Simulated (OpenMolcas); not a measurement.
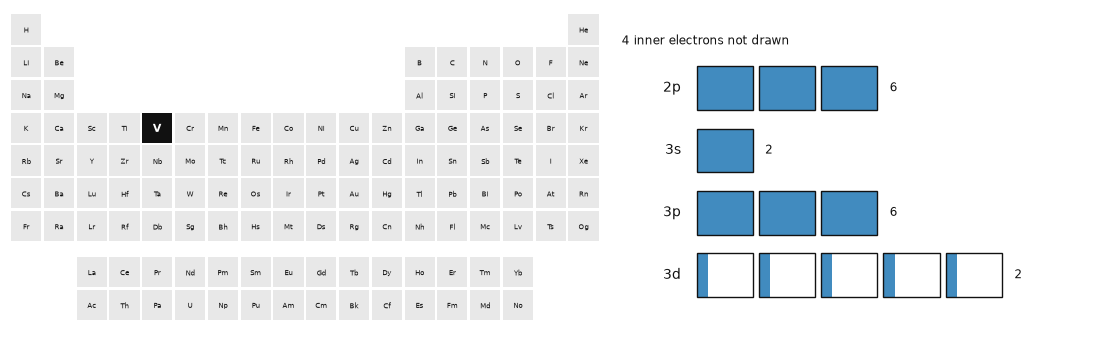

Figure 1. Left, the place of vanadium in the periodic table; right, the outer shells of the leading configuration of the lowest level: a box for each of the 2l + 1 orbitals, shaded by the share of the shell that is filled, with the electron count at the right.

**V³⁺: multiconfigurational calculation**

- system: V³⁺, among 6 point charges of −1.5 e at 1.84 Å, trigonal antiprism (D3d), axial distortion 1.06, whose field is part of the energies.
- method: state-averaged CASSCF, active space 2 electrons in the shell 3d, basis ANO-RCC-VDZP, DKH2 scalar Hamiltonian, spin-orbit coupling by RASSI with atomic mean-field integrals (OpenMolcas)

**Input**
```
&GATEWAY
Coord
1

V 0.0 0.0 0.0
Basis=ANO-RCC-VDZP
Group=XYZ
NoMove
AngMom=0.0 0.0 0.0
AMFI
XField
3 Angstrom 0
0.000000 1.560744 0.974514 -1.500000
1.351644 -0.780372 0.974514 -1.500000
1.351644 0.780372 -0.974514 -1.500000
&SEWARD
&RASSCF
FileOrb=start.orb
Symmetry=1
Spin=3
nActEl=2 0 0
Inactive=3 6
Ras2=5 0
CIRoot=10 10 1
SDav=10
CIMx=300
Iter=120 100
PrWF=0.3
OrbListing=Nothing
MaxOrb=0
SupSym
1
10 4 5 6 7 8 11 12 13 14 15
0
>>> COPY $Project.JobIph JOB001
&RASSCF
FileOrb=start.orb
Symmetry=1
Spin=1
nActEl=2 0 0
Inactive=3 6
Ras2=5 0
CIRoot=15 15 1
SDav=15
CIMx=300
Iter=120 100
PrWF=0.3
OrbListing=Nothing
MaxOrb=0
SupSym
1
10 4 5 6 7 8 11 12 13 14 15
0
>>> COPY $Project.JobIph JOB002
&RASSI
NrOfJobIphs=2 10 15
1 2 3 4 5 6 7 8 9 10
1 2 3 4 5 6 7 8 9 10 11 12 13 14 15
IphNames
JOB001
JOB002
EJob
SpinOrbit
DIPRint=1.0
SOCoupling=1000.0
Subsets=2
Property=9
'ANGMOM' 1 'ANGMOM' 2 'ANGMOM' 3 'MLTPL  1' 1 'MLTPL  1' 2 'MLTPL  1' 3
'AMFI' 1 'AMFI' 2 'AMFI' 3
SOProperty=3
'ANGMOM' 1 'ANGMOM' 2 'ANGMOM' 3
```

The file start.orb holds starting orbitals from an earlier step. A driver script formed the levels outside the program, from RASSI's spin-orbit matrix and the active-space energies, averaged over the components of each term or state.

Launched with:
```bash
OMP_NUM_THREADS=1 MOLCAS_MEM=1689 MOLCAS_PROJECT=a pymolcas a.inp > a.log  # once for each step of the input, in one work folder
```

**The program's output (extracts)**
```
--- SEWARD ---
Basis set label: V.ANO-RCC...5S4P2D1F.

      Electronic valence basis set:
      ------------------
      Associated Effective Charge  23.000000 au
      Associated Actual Charge     23.000000 au
      Nuclear Model: Point charge

      Shell  nPrim  nBasis  Cartesian Spherical Contaminant
         s      21       5        X
         p      15       4        X
         d      10       2                 X
         f       6       1                 X
                  Relativistic Douglas-Kroll-Hess integrals:
                    - DKH order of Hamiltonian: 2
                    - DKH order of Properties : 0
                  Atomic mean-field integrals
--- RASSCF ---
Wave function specifications:
      -----------------------------

      Number of closed shell electrons          18
      Number of electrons in active shells       2
      Max number of holes in RAS1 space          0
      Max nr of electrons in RAS3 space          0
      Number of inactive orbitals                9
      Number of active orbitals                  5
      Number of secondary orbitals              20
      Spin quantum number                      1.0
      State symmetry                             1
Orbital specifications:
      -----------------------

      Symmetry species                           1   2
                                                ag  au
      Frozen orbitals                            0   0
      Inactive orbitals                          3   6
      Active orbitals                            5   0
      RAS1 orbitals                              0   0
      RAS2 orbitals                              5   0
      RAS3 orbitals                              0   0
      Secondary orbitals                         7  13
      Deleted orbitals                           0   0
      Number of basis functions                 15  19
      Number of CSFs                            10
      Number of root(s) required                10
      Iter CI   SX   CI       RASSCF       Energy    max ROT     max BLB   max BLB  Level Ln srch  Step   QN
          iter iter root      energy       change     param      element    value   shift minimum  type update
 Nr of preliminary CI iterations:   1
        1   1    7    0  -953.97249486    0.00E+00  -2.70E-01*   4  10 2 -3.32E-01*  0.00   0.00    SX    NO
        2   1    7    0  -954.11296557   -1.40E-01*  1.12E-01*   6  12 2  1.44E-01*  0.06   0.00    SX    NO
        3   1    6    0  -954.12155756   -8.59E-03* -8.52E-02    4  10 2 -4.79E-02*  0.00   0.00    SX    NO
        4   1    6    0  -954.12424193   -2.68E-03* -5.57E-02    6  12 2  3.40E-02*  0.02   0.00    SX    NO
        5   1    6    0  -954.12506937   -8.27E-04* -2.12E-02    4  10 2 -2.15E-02*  0.00   0.59    LS   YES
        6   1    5    0  -954.12588336   -8.14E-04* -3.07E-03    6  13 1  8.90E-04*  0.00   1.08    QN   YES
        7   1    5    0  -954.12588992   -6.57E-06* -2.87E-04    6  12 2  1.03E-04*  0.00   0.95    QN   YES
        8   1    4    0  -954.12588998   -6.04E-08* -3.56E-05    6  12 2  1.84E-05   0.00   0.85    QN   YES
        9   1    3    0  -954.12588999   -2.93E-09   3.42E-06    4  10 2 -1.64E-06   0.00   0.97    QN   YES
      Convergence after  9 iterations
       10   1    3    0  -954.12588999   -9.66E-12   3.42E-06    6   9 2 -2.37E-07   0.00   0.97    QN   YES
      Natural orbitals and occupation numbers for root  1
      sym 1:   0.040107   0.040107   0.959893   0.000000   0.959893
      Natural orbitals and occupation numbers for root  2
      sym 1:   0.959893  -0.000000   0.040107   0.959893   0.040107
      Natural orbitals and occupation numbers for root  3
      sym 1:   0.000451   0.999549   0.999549   0.000000   0.000451
::    RASSCF root number  1 Total energy:   -954.16721520
::    RASSCF root number  2 Total energy:   -954.16721520
::    RASSCF root number  3 Total energy:   -954.16654372
::    RASSCF root number  4 Total energy:   -954.14439476
::    RASSCF root number  5 Total energy:   -954.14439475
::    RASSCF root number  6 Total energy:   -954.13932515
::    RASSCF root number  7 Total energy:   -954.11490335
::    RASSCF root number  8 Total energy:   -954.07675144
::    RASSCF root number  9 Total energy:   -954.07675144
::    RASSCF root number 10 Total energy:   -954.06140485
--- RASSCF ---
Wave function specifications:
      -----------------------------

      Number of closed shell electrons          18
      Number of electrons in active shells       2
      Max number of holes in RAS1 space          0
      Max nr of electrons in RAS3 space          0
      Number of inactive orbitals                9
      Number of active orbitals                  5
      Number of secondary orbitals              20
      Spin quantum number                      0.0
      State symmetry                             1
Orbital specifications:
      -----------------------

      Symmetry species                           1   2
                                                ag  au
      Frozen orbitals                            0   0
      Inactive orbitals                          3   6
      Active orbitals                            5   0
      RAS1 orbitals                              0   0
      RAS2 orbitals                              5   0
      RAS3 orbitals                              0   0
      Secondary orbitals                         7  13
      Deleted orbitals                           0   0
      Number of basis functions                 15  19
      Number of CSFs                            15
      Number of root(s) required                15
      Iter CI   SX   CI       RASSCF       Energy    max ROT     max BLB   max BLB  Level Ln srch  Step   QN
          iter iter root      energy       change     param      element    value   shift minimum  type update
 Nr of preliminary CI iterations:   1
        1   1    6    0  -954.05395534    0.00E+00   2.66E-02    4  11 1 -6.74E-03*  0.00   0.00    SX    NO
        2   1    6    0  -954.05443716   -4.82E-04*  1.55E-02    4  12 2 -1.35E-02*  0.00   0.00    SX    NO
        3   1    6    0  -954.05457969   -1.43E-04* -1.10E-02    4  12 2  8.54E-03*  0.00   0.00    SX    NO
        4   1    6    0  -954.05463809   -5.84E-05* -7.74E-03    4  12 2 -5.81E-03*  0.00   0.00    SX    NO
        5   1    6    0  -954.05466807   -3.00E-05*  3.08E-03    4  12 2  4.01E-03*  0.00   0.60    LS   YES
        6   1    4    0  -954.05469353   -2.55E-05*  5.14E-05    5  11 2  1.02E-04*  0.00   1.01    QN   YES
        7   1    3    0  -954.05469353   -6.97E-09  -6.37E-06    5  11 2  3.35E-06   0.00   1.01    QN   YES
      Convergence after  7 iterations
        8   1    3    0  -954.05469353   -2.00E-11  -6.37E-06    6  13 1 -4.36E-07   0.00   1.01    QN   YES
      Natural orbitals and occupation numbers for root  1
      sym 1:   0.272509   1.451627   0.001677   0.001677   0.272509
      Natural orbitals and occupation numbers for root  2
      sym 1:   0.380669   1.075951   0.000003   0.070524   0.472853
      Natural orbitals and occupation numbers for root  3
      sym 1:   0.859932   0.137393   0.133844   0.868831   0.000000
::    RASSCF root number  1 Total energy:   -954.10302444
::    RASSCF root number  2 Total energy:   -954.10083170
::    RASSCF root number  3 Total energy:   -954.10083170
::    RASSCF root number  4 Total energy:   -954.09711209
::    RASSCF root number  5 Total energy:   -954.09711208
::    RASSCF root number  6 Total energy:   -954.06078230
::    RASSCF root number  7 Total energy:   -954.06078229
::    RASSCF root number  8 Total energy:   -954.06052296
::    RASSCF root number  9 Total energy:   -954.04754924
::    RASSCF root number 10 Total energy:   -954.04754924
::    RASSCF root number 11 Total energy:   -954.04668691
::    RASSCF root number 12 Total energy:   -954.04339465
::    RASSCF root number 13 Total energy:   -954.02489027
::    RASSCF root number 14 Total energy:   -954.02489027
::    RASSCF root number 15 Total energy:   -953.90444283
--- RASSI ---
SPIN-FREE ENERGIES:
  (Shifted by EMIN (a.u.) =       -954.1672152031)

 SF State       Relative EMIN(au)   Rel lowest level(eV)    D:o, cm**(-1)      L_eff

     1             0.0000000000        0.0000000000              0.0000         2.9
     2             0.0000000016        0.0000000438              0.0004         2.9
     3             0.0006714789        0.0182718727            147.3726         3.0
     4             0.0228204459        0.6209759685           5008.5090         3.0
     5             0.0228204483        0.6209760325           5008.5095         3.0
     6             0.0278900483        0.7589268778           6121.1581         3.0
     7             0.0523118558        1.4234781134          11481.1253         3.0
    11             0.0641907612        1.7467195962          14088.2436         2.7
    12             0.0663835039        1.8063871640          14569.4950         2.4
    13             0.0663835039        1.8063871640          14569.4950         2.4
    14             0.0701031168        1.9076029885          15385.8557         2.7
    15             0.0701031187        1.9076030411          15385.8561         2.7
     8             0.0904637592        2.4616442922          19854.5002         1.1
     9             0.0904637592        2.4616442922          19854.5002         1.1
    10             0.1058103560        2.8792464665          23222.6889         1.1
    16             0.1064329063        2.8961869222          23359.3229         3.8
    17             0.1064329083        2.8961869759          23359.3233         3.8
    18             0.1066922438        2.9032438551          23416.2409         3.5
    19             0.1196659631        3.2562767436          26263.6431         3.9
    20             0.1196659641        3.2562767703          26263.6434         3.9
    21             0.1205282918        3.2797419021          26452.9024         3.9
    22             0.1238205507        3.3693288307          27175.4697         4.0
    23             0.1423249318        3.8728586914          31236.7119         3.6
    24             0.1423249318        3.8728586914          31236.7119         3.6
    25             0.2627723685        7.1504004135          57671.8687         0.7
     Dipole printing threshold changed to   1.00000000E+00
Eigenvalues of complex Hamiltonian:
   -----------------------------------
  (Shifted by EMIN (a.u.) =       -954.1672152031)

 SO State       Relative EMIN(au)   Rel lowest level(eV)    D:o, cm**(-1)     J-value

     1            -0.0006544651        0.0000000000              0.0000         2.4
     2            -0.0006544646        0.0000000159              0.0001         2.4
     3            -0.0005656562        0.0024166157             19.4913         2.3
     4            -0.0005656556        0.0024166305             19.4914         2.3
     5            -0.0005355725        0.0032352341             26.0939         1.8
     6             0.0005057967        0.0315723339            254.6480         2.6
     7             0.0011313964        0.0485957677            391.9513         3.0
     8             0.0011313968        0.0485957803            391.9514         3.0
     9             0.0016878344        0.0637372180            514.0753         3.3
    10             0.0226911209        0.6352657603           5123.7639         2.8
    11             0.0227219099        0.6361035692           5130.5213         2.8
    12             0.0228002106        0.6382342411           5147.7063         3.0
    13             0.0228002129        0.6382343023           5147.7068         3.0
    14             0.0229605935        0.6425984822           5182.9063         2.9
    15             0.0229605935        0.6425984807           5182.9063         2.9
    16             0.0278954641        0.7768831510           6265.9852         1.6
    17             0.0278954640        0.7768831505           6265.9852         1.6
    18             0.0279437142        0.7781961050           6276.5749         1.9
    19             0.0523519644        1.4423784292          11633.5666         2.5
    20             0.0523519645        1.4423784294          11633.5666         2.5
    21             0.0523585016        1.4425563134          11635.0013         2.7
    22             0.0642024717        1.7648471594          14234.4523         2.7
    23             0.0663808992        1.8241251918          14712.5619         1.7
    24             0.0663808992        1.8241251909          14712.5619         1.7
    25             0.0700694458        1.9244956585          15522.1043         2.3
    26             0.0700694477        1.9244957105          15522.1047         2.3
    27             0.0899468564        2.4653875560          19884.6917         1.0
    28             0.0899943504        2.4666799332          19895.1154         1.1
    29             0.0904856785        2.4800496515          20002.9494         1.4
    30             0.0904856785        2.4800496516          20002.9494         1.4
    31             0.0909766186        2.4934088112          20110.6983         1.1
    32             0.0909766186        2.4934088109          20110.6983         1.1
    33             0.1054538307        2.8873538212          23288.0791         2.2
    34             0.1058042523        2.8968892795          23364.9878         1.5
    35             0.1058042524        2.8968892826          23364.9878         1.5
    36             0.1064955234        2.9156997238          23516.7042         3.3
    37             0.1064955252        2.9156997747          23516.7046         3.3
    38             0.1071065488        2.9323265730          23650.8088         3.1
    39             0.1196840718        3.2745784085          26411.2560         3.0
    40             0.1196840728        3.2745784350          26411.2562         3.0
    41             0.1205456985        3.2980244666          26600.3612         2.9
Weights of the five most important spin-orbit-free states for each spin-orbit state.

 SO State  Total energy (au)           Spin-free states, spin, and weights
 -------------------------------------------------------------------------------------------------------
    1        -0.000654       1 1.0  0.5505    2 1.0  0.3620    3 1.0  0.0831    5 1.0  0.0030    4 1.0  0.0010
    2        -0.000654       2 1.0  0.5505    1 1.0  0.3620    3 1.0  0.0831    4 1.0  0.0030    5 1.0  0.0010
    3        -0.000566       1 1.0  0.6433    3 1.0  0.2187    2 1.0  0.1365    6 1.0  0.0009    5 1.0  0.0004
    4        -0.000566       2 1.0  0.6433    3 1.0  0.2187    1 1.0  0.1365    6 1.0  0.0009    4 1.0  0.0004
    5        -0.000536       3 1.0  0.4711    2 1.0  0.2635    1 1.0  0.2634    4 1.0  0.0009    5 1.0  0.0009
    6         0.000506       2 1.0  0.4992    1 1.0  0.4992    6 1.0  0.0006    5 1.0  0.0004    4 1.0  0.0004
    7         0.001131       3 1.0  0.6963    1 1.0  0.3021    5 1.0  0.0007    6 1.0  0.0005    4 1.0  0.0004
    8         0.001131       3 1.0  0.6963    2 1.0  0.3021    4 1.0  0.0007    6 1.0  0.0005    5 1.0  0.0004
    9         0.001688       3 1.0  0.5278    2 1.0  0.2360    1 1.0  0.2360   21 0.0  0.0001   18 0.0  0.0000
   10         0.022691       4 1.0  0.4977    5 1.0  0.4977    7 1.0  0.0020    3 1.0  0.0010   11 0.0  0.0008
   11         0.022722       4 1.0  0.4959    5 1.0  0.4959    6 1.0  0.0074    1 1.0  0.0004    2 1.0  0.0004
   12         0.022800       4 1.0  0.9776    5 1.0  0.0136    6 1.0  0.0051    7 1.0  0.0011    2 1.0  0.0009
```

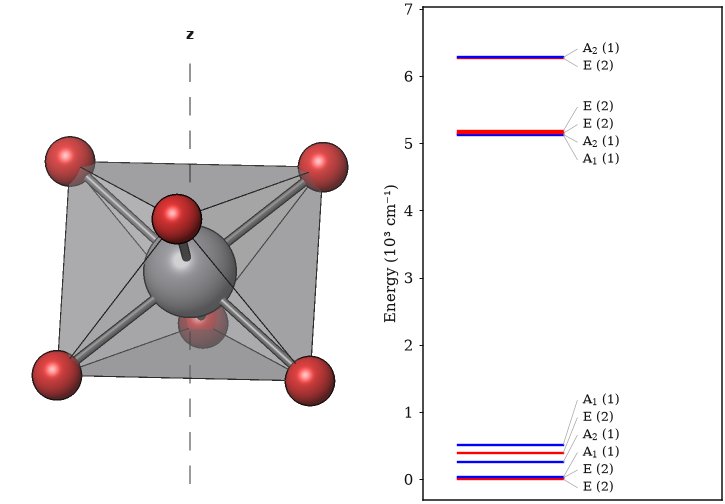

Figure 2. V³⁺ (3d²) among 6 point charges of −1.5 e at 1.84 Å, arranged as: trigonal antiprism (D3d), axial distortion 1.06, with its levels. Labels give the representation in O, Td, D4 or D3 as the site allows (double group for half-integer spin) where it could be assigned and, in brackets, the degeneracy; spin-free states, where drawn, share the zero of the spin-orbit levels. The ground level is E, doubly degenerate, 100 % from states of spin multiplicity 3. Its principal g values are 0.00, 0.00 and 1.10, easy-axis. The next level lies at 19 cm⁻¹ (E).

**Key numbers**

- outcome: converged
- energy of the lowest spin-free term: −954.16722 hartree
- energy of the lowest spin-orbit level: −954.16787 hartree
- largest spread among components of a term: 0.0 cm⁻¹
- hardware: 1 thread of Intel Xeon (Granite Rapids), 64 GiB of memory available, shared host
- wall time: 3.1 s

**Remarks**

Without dynamic correlation the splittings between terms come out too large, often by 20 to 50 %. Limits: point charges lack covalency, field too small at true ligand charges.
